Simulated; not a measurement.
**AlBH2 (singlet): one geometry, many settings at distance B1–H3 = 1.350 Å**

Aim: run AlBH2 (singlet) at one geometry under a spread of methods and options, and see what each costs and gives.

Method: the settings change from run to run; program: unnamed code, Gaussian basis.

12 further runs of the same task are left out: 7 that didn't finish, 5 set aside as unsound or not needed.

## Step 1: The system

The geometry derives from a PBE0/def2-TZVP stationary point (not a proven minimum). One bond is set to the value named and the two fragments are kept rigid.

4 atoms, charge 0, spin multiplicity 1.

Atoms are counted from 1 here; the program's logs count them from 0.

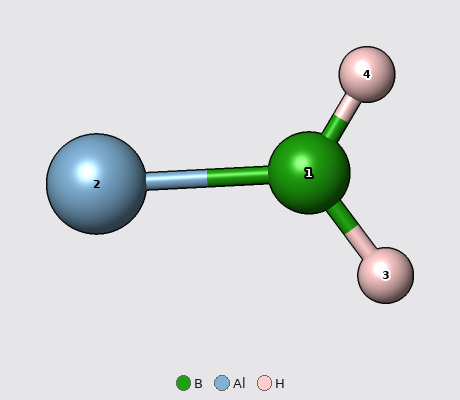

The geometry (boron green, aluminium light blue, hydrogen pink); atoms are numbered from 1 in the order of the file.

Geometry (Å):

```tsv
atom	x (Å)	y (Å)	z (Å)
B1	0.0000	-0.0030	1.4828
Al2	0.0000	-0.0030	-0.7577
H3	0.0000	1.1220	2.2290
H4	0.0000	-1.0080	2.1494
```

## Step 2: CCSDT(Q)/B on UHF/STO-3G

File in.yaml:

```yaml
crystal:
  periodic: [false, false, false]
  atoms:
    - {symbol: B, position_ang: [0.000000, -0.003039, 1.482770]}
    - {symbol: Al, position_ang: [0.000000, -0.003039, -0.757681]}
    - {symbol: H, position_ang: [0.000000, 1.121957, 2.229016]}
    - {symbol: H, position_ang: [0.000000, -1.008019, 2.149406]}
basis:
  gaussian: {orbitals: STO-3G}
magnetization: {spin_polarized: true, initial_magnetization: 0}
correlation: {method: ccsdt_q_b, electrons: all}
accuracy: high
```

Run with:

```sh
$ dft run in.yaml --threads 1 --pin off --events-out ev --progress --plain --max-ram 2393MiB
```

What it wrote (excerpt; [...] marks lines left out):

```text
Functional definition: HF
  name "HF"
  cite "Fock, Z. Phys. 61, 126 (1930) doi:10.1007/BF01340294"
  parent pbe
[...]
260 factors; integrals over basis functions are off by at most 9.3e-9 eV
[...]
mean field -7194.83779994 eV, -264.4054123117 hartree, gradient 2.7e-8 eV, S^2 0.000000; 8 other end points of the search recorded, 0 dependent functions left out
determinant -7194.83779994 eV, -264.4054123117 hartree, with singles and doubles -7197.45245156 eV, -264.5014989864 hartree
determinant -7193.03959842 eV, -264.3393296247 hartree, with singles and doubles -7195.80406798 eV, -264.4409220070 hartree
reference -7194.83779994 eV, -264.4054123117 hartree; 10, 10 occupied and 6, 6 virtual orbitals, 260 factors
second order -1.79061752 eV of doubles, -0.00000000 eV of singles
cycle   1  -2.29020982 eV  change   -5.0e-1 eV  update   7.1e-2
[...]
cycle  26  -2.64484724 eV  change   -1.2e-9 eV  update  9.2e-10
perturbative correction -0.00200021 eV, -0.0000735065 hartree
Total energy: -7197.48464739 eV, -264.5026821614 hartree
```

It took 9.5 s on 1 thread of Arm Neoverse V1, shared host; peak memory 0.39 GiB.

From the report: ⟨S²⟩ of the determinant 0.000 (pure singlet: 0.00); correlation -2.6468 eV; T1 0.005; largest double amplitude 0.08.

## Step 3: CCSDT(Q) on RHF/cc-pVDZ

in.yaml: that of step 2 with these lines changed.

```diff
@@ -8,5 +8,5 @@
 basis:
-  gaussian: {orbitals: STO-3G}
-magnetization: {spin_polarized: true, initial_magnetization: 0}
-correlation: {method: ccsdt_q_b, electrons: all}
-accuracy: high
+  gaussian: {orbitals: cc-pVDZ}
+magnetization: {spin_polarized: false}
+correlation: {method: ccsdt_q, electrons: valence, diis_vectors: 4}
+scf: {lower_state_search: light}
```

The command is unchanged.

What it wrote (excerpt; [...] marks lines left out):

```text
Functional definition: HF
  name "HF"
  cite "Fock, Z. Phys. 61, 126 (1930) doi:10.1007/BF01340294"
  parent pbe
[...]
777 factors; integrals over basis functions are off by at most 1.8e-7 eV
[...]
mean field -7283.79638644 eV, -267.6745800672 hartree, gradient 1.4e-6 eV, S^2 0.000000; 4 other end points of the search recorded, 0 dependent functions left out; unrestricted orbitals would lower it
determinant -7283.79638644 eV, -267.6745800672 hartree, with singles and doubles -7288.26559635 eV, -267.8388205018 hartree
determinant -7280.17875306 eV, -267.5416344925 hartree, with singles and doubles -7285.34766816 eV, -267.7315886190 hartree
6 core orbitals not correlated: weight in the atoms' cores, before any rotation towards them, 1.000 or more for the frozen orbitals, at most 0.000 for the correlated occupied ones
reference -7283.79638644 eV, -267.6745800672 hartree; 4, 4 occupied and 32, 32 virtual orbitals, 777 factors
second order -3.42544658 eV of doubles, -0.00000000 eV of singles
cycle   1  -4.13683432 eV  change   -7.1e-1 eV  update   8.4e-2
[...]
cycle  23  -4.59813556 eV  change   -2.3e-7 eV  update   6.5e-7
perturbative correction -0.00548501 eV, -0.0002015705 hartree
Total energy: -7288.40000701 eV, -267.8437600027 hartree
```

It took 3.4 s on 1 thread of Arm Neoverse V1, shared host.

From the report: correlation -4.6036 eV; T1 0.013; largest double amplitude 0.10.

## Step 4: CCSD(T)/def2-mTZVP

in.yaml: that of step 3 with these lines changed.

```diff
@@ -8,5 +8,7 @@
 basis:
-  gaussian: {orbitals: cc-pVDZ}
-magnetization: {spin_polarized: false}
-correlation: {method: ccsdt_q, electrons: valence, diis_vectors: 4}
-scf: {lower_state_search: light}
+  gaussian: {orbitals: def2-mTZVP}
+magnetization: {spin_polarized: true, initial_magnetization: 0}
+hamiltonian: {xc: {name: PBE}}
+correlation: {method: ccsd_t, electrons: outside_noble_gas}
+accuracy: high
+output: {forces: true}
```

Launched as before.

What it wrote (excerpt; [...] marks lines left out):

```text
Functional definition: PBE
  name "PBE"
  cite "Perdew, Burke & Ernzerhof, Phys. Rev. Lett. 77, 3865 (1996) doi:10.1103/PhysRevLett.77.3865"
  parent pbe
[...]
890 factors; integrals over basis functions are off by at most 3.9e-9 eV
[...]
mean field -7297.90244019 eV, -268.1929679812 hartree, gradient 4.8e-8 eV, S^2 0.455888; 14 other end points of the search recorded, 0 dependent functions left out
6 core orbitals not correlated: weight in the atoms' cores, before any rotation towards them, 1.000 or more for the frozen orbitals, at most 0.000 for the correlated occupied ones
reference -7283.52186012 eV, -267.6644914109 hartree; 4, 4 occupied and 37, 37 virtual orbitals, 890 factors
second order -3.03123590 eV of doubles, -0.23767763 eV of singles
cycle   1  -3.67875889 eV  change   -4.1e-1 eV  update   7.1e-2
[...]
cycle  37  -4.05260441 eV  change   4.5e-10 eV  update  8.6e-10
perturbative correction -0.11332295 eV, -0.0041645417 hartree
[...]
Total energy: -7287.68778748 eV, -267.8175864177 hartree
Atom 0 at     0.000000    -0.003039     1.482770 Å, force    -0.000000     1.679088     1.044400 eV/Å
Atom 1 at     0.000000    -0.003039    -0.757681 Å, force    -0.000000     0.037434     0.113702 eV/Å
Atom 2 at     0.000000     1.121957     2.229016 Å, force     0.000000    -1.852034    -1.192255 eV/Å
Atom 3 at     0.000000    -1.008019     2.149406 Å, force     0.000000     0.135512     0.034153 eV/Å
Dipole moment:     0.000000    -0.037799    -0.043507 e Å
```

Wall time 27 s (1 thread of Arm Neoverse V1, shared host); peak memory 0.25 GiB.

From the report: ⟨S²⟩ of the determinant 0.456 (pure singlet: 0.00); correlation -4.1659 eV; T1 0.109; largest double amplitude 0.09. The orbitals are Kohn-Sham ones, so correlation energy and T1 don't compare with those on Hartree-Fock orbitals.

## Step 5: CCSD(T)/6-31++G**

in.yaml: that of step 4 with these lines changed.

```diff
@@ -8,7 +8,5 @@
 basis:
-  gaussian: {orbitals: def2-mTZVP}
+  gaussian: {orbitals: "6-31++G**"}
 magnetization: {spin_polarized: true, initial_magnetization: 0}
-hamiltonian: {xc: {name: PBE}}
-correlation: {method: ccsd_t, electrons: outside_noble_gas}
-accuracy: high
-output: {forces: true}
+hamiltonian: {xc: {name: r2SCAN}}
+correlation: {method: ccsd_t, electrons: all, diis_vectors: 12}
```

The command is unchanged.

What it wrote (excerpt; [...] marks lines left out):

```text
Functional definition: r2SCAN
  name "r2SCAN"
  cite "Furness, Kaplan, Ning, Perdew & Sun, J. Phys. Chem. Lett. 11, 8208 (2020) doi:10.1021/acs.jpclett.0c02405"
  cite "Furness, Kaplan, Ning, Perdew & Sun, J. Phys. Chem. Lett. 11, 9248 (2020) doi:10.1021/acs.jpclett.0c03077"
  parent r2scan
[...]
461 factors; integrals over basis functions are off by at most 1.1e-3 eV
[...]
mean field -7301.00852394 eV, -268.3071144536 hartree, gradient 3.0e-6 eV, S^2 0.659152; 13 other end points of the search recorded, 0 dependent functions left out
reference -7283.27984186 eV, -267.6555974038 hartree; 10, 10 occupied and 44, 44 virtual orbitals, 461 factors
second order -3.73362163 eV of doubles, -0.18891082 eV of singles
cycle   1  -4.39196300 eV  change   -4.7e-1 eV  update   7.3e-2
[...]
cycle  16  -4.83797953 eV  change    5.4e-6 eV  update   1.4e-5
perturbative correction -0.13210396 eV, -0.0048547311 hartree
Total energy: -7288.24992535 eV, -267.8382446033 hartree
```

Wall time 27 s (1 thread of Arm Neoverse V1, shared host).

From the report: ⟨S²⟩ of the determinant 0.659 (pure singlet: 0.00); correlation -4.9701 eV; T1 0.083; largest double amplitude 0.08. The determinant is far from a pure spin state, so its energy mixes those of several spin states (harmless only where they are near-degenerate, as at dissociation). The orbitals are Kohn-Sham ones, so correlation energy and T1 don't compare with those on Hartree-Fock orbitals.

## Step 6: CCSDT(Q) on UHF/6-31G*

in.yaml: that of step 5 with these lines changed.

```diff
@@ -8,5 +8,5 @@
 basis:
-  gaussian: {orbitals: "6-31++G**"}
+  gaussian: {orbitals: "6-31G*"}
 magnetization: {spin_polarized: true, initial_magnetization: 0}
-hamiltonian: {xc: {name: r2SCAN}}
-correlation: {method: ccsd_t, electrons: all, diis_vectors: 12}
+correlation: {method: ccsdt_q, electrons: valence, diis_vectors: 12}
+output: {forces: true}
```

Same command.

What it wrote (excerpt; [...] marks lines left out):

```text
Functional definition: HF
  name "HF"
  cite "Fock, Z. Phys. 61, 126 (1930) doi:10.1007/BF01340294"
  parent pbe
[...]
664 factors; integrals over basis functions are off by at most 2.0e-7 eV
[...]
mean field -7283.46500237 eV, -267.6624019272 hartree, gradient 5.4e-6 eV, S^2 0.591718; 15 other end points of the search recorded, 0 dependent functions left out
determinant -7283.46500237 eV, -267.6624019272 hartree, with singles and doubles -7287.18307708 eV, -267.7990386524 hartree
determinant -7282.63028372 eV, -267.6317265825 hartree, with singles and doubles -7286.34434886 eV, -267.7682159589 hartree
determinant -7281.74623223 eV, -267.5992382895 hartree, with singles and doubles -7285.30060556 eV, -267.7298591001 hartree
determinant -7283.31781104 eV, -267.6569927455 hartree, with singles and doubles -7287.25516502 eV, -267.8016878356 hartree
6 core orbitals not correlated: weight in the atoms' cores, before any rotation towards them, 1.000 or more for the frozen orbitals, at most 0.000 for the correlated occupied ones
reference -7283.46500237 eV, -267.6624019272 hartree; 4, 4 occupied and 28, 28 virtual orbitals, 664 factors
second order -2.75381775 eV of doubles, -0.00000000 eV of singles
cycle   1  -3.30831804 eV  change   -5.5e-1 eV  update   8.2e-2
[...]
cycle  26  -3.90801306 eV  change   -5.8e-8 eV  update   2.3e-7
perturbative correction -0.00500679 eV, -0.0001839962 hartree
[...]
Total energy: -7287.37802222 eV, -267.8062027543 hartree
Atom 0 at     0.000000    -0.003039     1.482770 Å, force    -0.000000     1.828168     1.031946 eV/Å
Atom 1 at     0.000000    -0.003039    -0.757681 Å, force    -0.000000     0.039416     0.094327 eV/Å
Atom 2 at     0.000000     1.121957     2.229016 Å, force    -0.000000    -1.864571    -1.227070 eV/Å
Atom 3 at     0.000000    -1.008019     2.149406 Å, force     0.000000    -0.003014     0.100797 eV/Å
Dipole moment:    -0.000000    -0.035476     0.045799 e Å
```

It took 69 s on 1 thread of Arm Neoverse V1, shared host; peak memory 0.68 GiB.

From the report: ⟨S²⟩ of the determinant 0.592 (pure singlet: 0.00); correlation -3.9130 eV; T1 0.130; largest double amplitude 0.13. The determinant is far from a pure spin state, so its energy mixes those of several spin states (harmless only where they are near-degenerate, as at dissociation).

## Step 7: All runs side by side

Where basis and cores are those of an earlier RCCSDT(Q)/cc-pVDZ run (-7288.4000 eV), and the state is the same kind, the miss against it is given.

```tsv
level	correlated	functions	energy (eV)	from RCCSDT(Q) (meV)	time
CCSDT(Q)/B on UHF/STO-3G	all	16	-7197.4846		9.5 s
CCSDT(Q) on RHF/cc-pVDZ	valence	42	-7288.4000	0.0	3.4 s
CCSD(T)/def2-mTZVP (on PBE orbitals)	outside noble gas	47	-7287.6878		27 s
CCSD(T)/6-31++G** (on r2SCAN orbitals)	all	54	-7288.2499		27 s
CCSDT(Q) on UHF/6-31G*	valence	38	-7287.3780		69 s
```

## Step 8: Outcome

```
quantity                           value
    runs                               5
quickest  CCSDT(Q) on RHF/cc-pVDZ, 3.4 s
 slowest    CCSDT(Q) on UHF/6-31G*, 69 s
```

In words: Total energies in different bases, with other cores or another treatment of relativity can't be set against each other. CCSDT(Q) on UHF/6-31G* took 20 times as long as CCSDT(Q) on RHF/cc-pVDZ; the jobs differ in more than the method.
